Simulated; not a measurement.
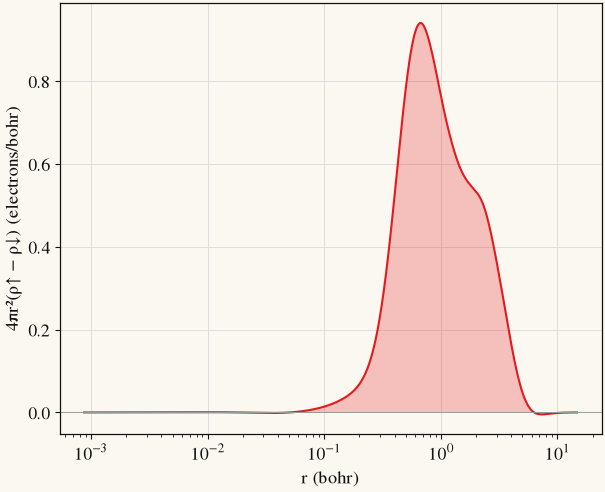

Atomic cerium (Ce) in the configuration [Xe] 4f1 5d1 6s2 (high spin). Method: scalar-relativistic Kohn-Sham, MS2 meta-GGA, spin-polarised, spherical densities, finite nucleus; computed with the in-house radial solver.

```
Z 58
configuration [Xe] 4f1 5d1 6s2
relativity scalar-relativistic
functional ms2,regtpss
spin polarised
nucleus finite rms 4.8771 fm
c 137.035999084
```

The run was one of a batch (task.json lists them), launched with:
```bash
python run_ks.py task.json out
```

The plot shows the radial spin density.

Read the plot.

The curve integrates to 2 unpaired electrons, held by 4f (+1) and 5d (+1). Its largest value, 0.941 electrons/bohr, lies near r = 0.67 bohr. Regions of the opposite sign hold 0.013 electrons in all, from the polarisation of filled shells.

Run time: the run behind this took 0.51 s (wall time) on one thread (processor not recorded).
